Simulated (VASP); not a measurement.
# Bands of AlCr₂C along high-symmetry lines by spin

AlCr₂C in the hexagonal space group P6₃/mmc, with a = 2.976 Å and c = 13.174 Å. A PBEsol+U calculation by VASP (9 × 9 × 2 k-points). The cell of 8 atoms carries a moment of 10.94 μB. Zero is the Fermi level, the same for both spins.

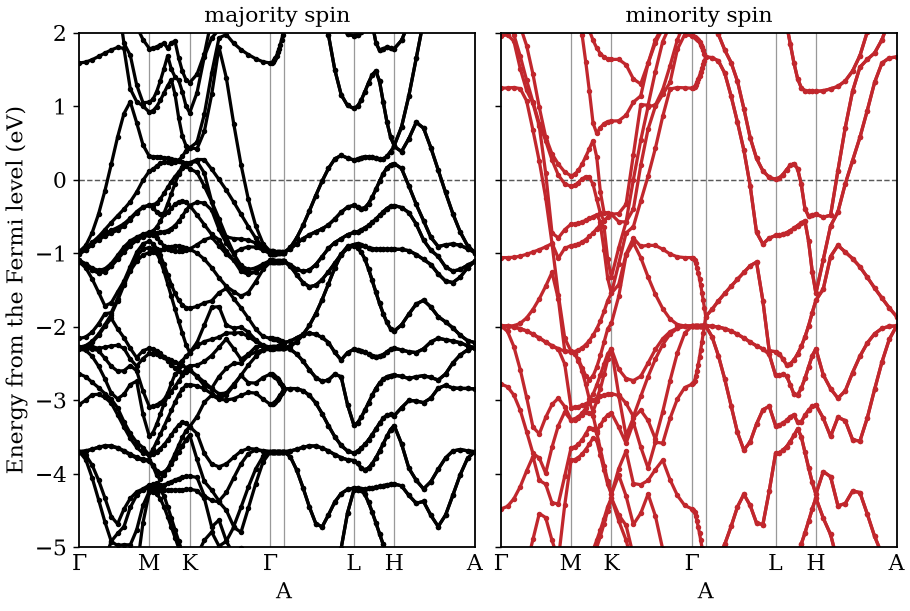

Four majority bands cross the Fermi level. Four minority bands cross the Fermi level. The bands are those of this one magnetic state; whether another order of the moments lies lower isn't tested here.

The run (VASP, SCF and bands, PBEsol+U, spin-polarised, AlCr2C, 8 atoms, k-mesh 9×9×2, cutoff 520 eV) took 2.1 min on 4 MPI ranks of Intel Xeon 6975P-C (Granite Rapids), shared host.
